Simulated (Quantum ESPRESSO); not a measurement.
# Where the states of CaS lie

Oldhamite (CaS), cubic, space group Fm3̄m (No. 225); a = 5.686 Å. A PBE calculation by Quantum ESPRESSO (a plane-wave cutoff of 544 eV and 8 × 8 × 8 k-points). The curves are smoothed (Gaussian, σ = 0.21 eV). Zero is the top of the valence band.

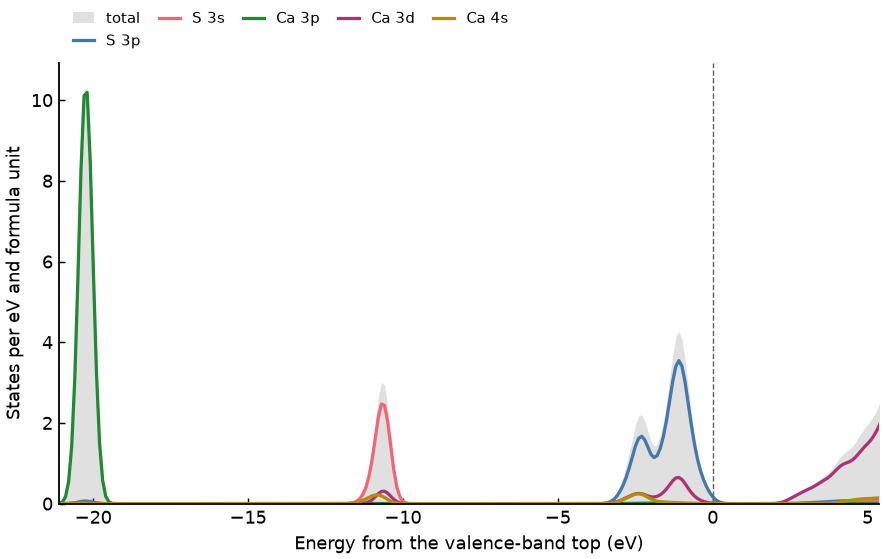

## Exercises

1. What are the highest filled states made of?
2. Which shell gives the states between −20.5 and −20.0 eV, and how many electrons per formula unit do they hold?
3. What are the lowest empty states made of?

## Answers

1. Mainly S 3p (87 %) with Ca 3d (12 %), counted over the uppermost 1 eV.
2. Ca 3p alone; 6 electrons.
3. Mainly Ca 3d (86 %), counted over 1.5 eV from the edge.

PBE as a rule gives too small a gap.

Measured cost of this study's runs, whether or not they are used above (PBE, CaS, 2 atoms, k-mesh 8×8×8, cutoff 544.2 eV), all on 4 MPI ranks of Intel Xeon Platinum 8375C at 2.90GHz (Ice Lake), shared host:

| program | run | wall time |
| --- | --- | --- |
| Quantum ESPRESSO's pw.x | SCF | 3.4 s |
| Quantum ESPRESSO's projwfc.x | projections | 1.4 s |

Each time is that of one step. Some steps read the files of earlier runs, which need not all be listed here.

[This study's Quantum ESPRESSO runs used version 7.5.]
